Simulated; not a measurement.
# Neighbours in SiP₂, shell by shell

SiP₂ in the cubic space group Pa3̄, a = 5.692 Å. This is the relaxed structure, by PBEsol.

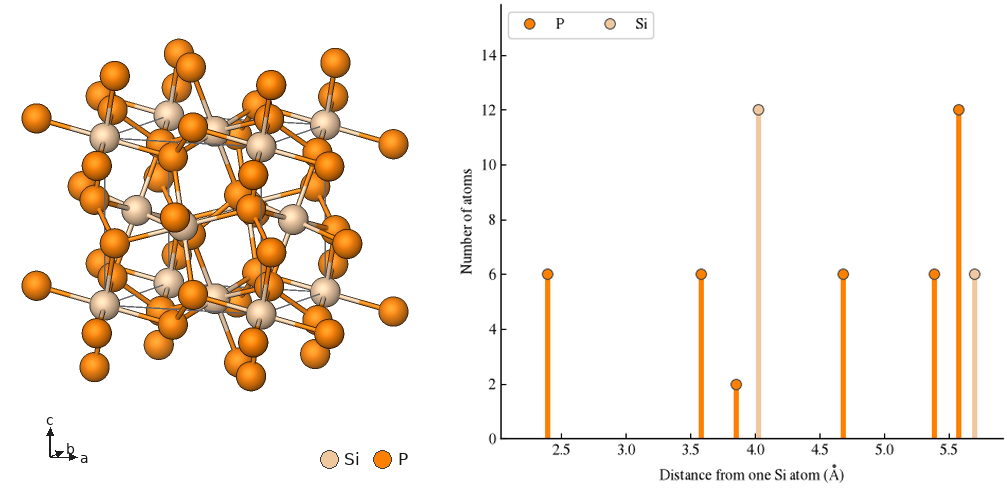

Counting outward from one Si, the atoms come in shells: 6 P at 2.39 Å, 6 P at 3.58 Å, 2 P at 3.85 Å and 12 Si at 4.02 Å. These are the distances at which a pair distribution function of the crystal peaks. The nearest other Si atoms lie 4.02 Å away, 1.68 times as far as the first shell.

| distance (Å) | element | atoms |
| --- | --- | --- |
| 2.391 | P | 6 |
| 3.580 | P | 6 |
| 3.849 | P | 2 |
| 4.025 | Si | 12 |
| 4.681 | P | 6 |
| 5.387 | P | 6 |
| 5.569 | P | 12 |
| 5.692 | Si | 6 |

The run (cell relaxation, PBEsol, SiP2, 12 atoms, k-mesh 6×6×6, cutoff 420 eV) took 7 s on 4 threads of Arm Neoverse V2, shared host.
